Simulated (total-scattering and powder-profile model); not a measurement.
# Pair distribution function of EuTiO₃

EuTiO₃ (space group I4/mcm, No. 140), with a = 5.481 Å and c = 7.876 Å (computed by DFT). The reduced pair distribution function G(r) below was computed from this structure for X-rays, with data up to Q = 30 Å⁻¹.

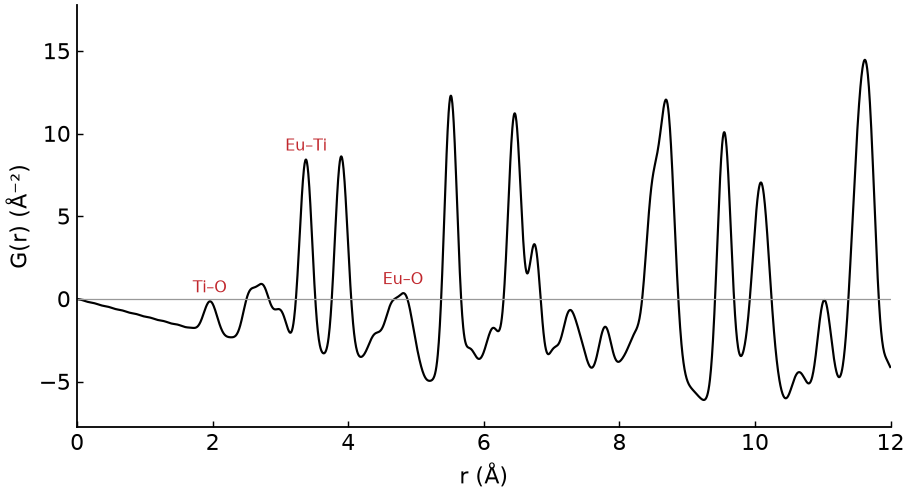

Ti–O pairs make the first peak, at 1.96 Å. In the structure Ti has six O neighbours at 1.97 Å. Next come Eu–O pairs at 2.54 Å. Below the first distance there are no pairs, so G(r) falls along −4πρ₀r, here with ρ₀ = 0.085 atoms/Å³; the ripples on that line and between the peaks come from the cut at Q = 30 Å⁻¹. With X-rays a pair counts by the product of its electrons: Eu–Eu weighs 62 times as much as O–O.

```
 pair  distance (Å)  neighbours per first atom
 Ti–O          1.97                          6
 Eu–O          2.54                          4
 Eu–O          2.74                          4
  O–O          2.78                          8
 Eu–O          3.00                          4
  O–O          3.22                        0.7
Eu–Ti          3.37                          8
```
